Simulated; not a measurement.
# How long are the bonds of Zn₀.₆₆₇Cd₀.₃₃₃S?

A wurtzite-type alloy, Zn₀.₆₆₇Cd₀.₃₃₃S, in a cell of 36 atoms. Calculated with the PBE functional (a plane-wave cutoff of 420 eV and 3 × 3 × 4 k-points). The mixed sites were filled with the most evenly mixed of several hundred random fillings, and cell and atoms were relaxed.

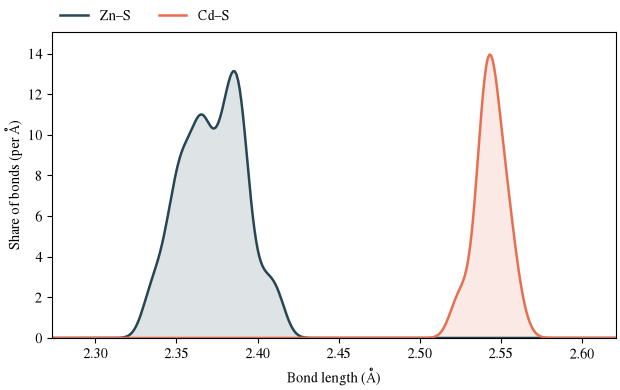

Zn–S bonds average 2.372 Å and Cd–S bonds 2.544 Å. That is a difference of 0.17 Å between atoms that share one kind of site, so the atoms round them have to move. The mean over all bonds is 2.430 Å. The curves are smoothed by 0.006 Å.

Run time: 5 min on 4 threads of Arm Neoverse V1, shared host (cell relaxation, PBE, Zn2CdS3, 36 atoms, k-mesh 3×3×4, cutoff 420 eV).
